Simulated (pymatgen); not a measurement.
# X-ray and neutron powder patterns of MgS

MgS (space group F4̄3m, No. 216); a = 5.666 Å (computed by DFT). Both patterns were computed from this one structure by kinematic theory, for Ag Kα radiation (0.5609 Å) and neutrons of 2.0775 Å (nuclear scattering alone). The axis Q = 4π sin θ/λ doesn’t depend on the wavelength, so lines of the same planes stand at the same place.

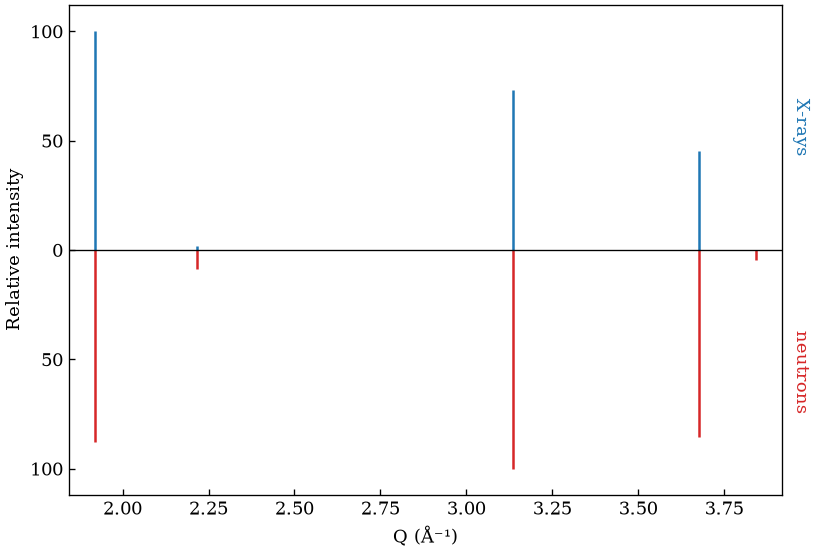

In the range that both cover, (111) (d = 3.271 Å) is the strongest line with X-rays and (220) (d = 2.003 Å) with neutrons. (311) goes from 45 % with X-rays to 86 % with neutrons. X-rays scatter from electrons, so S with 16 of them outweighs Mg with 12, and the atoms' scattering falls off towards high Q. Neutrons scatter from nuclei, without such a fall-off, and with scattering lengths that have nothing to do with the number of electrons: 2.8 fm for S and 5.4 fm for Mg. Both patterns are scaled to their strongest line in the range shown; lines under about 1 % are missing. This is not the usual form of MgS, which has the space group Fm3̄m.

What the underlying runs cost (pymatgen, MgS), all on 1 thread of Arm Neoverse V2, shared host:

| run | wall time |
| --- | --- |
| X-ray powder pattern | 1.4 s |
| neutron powder pattern | 1.4 s |
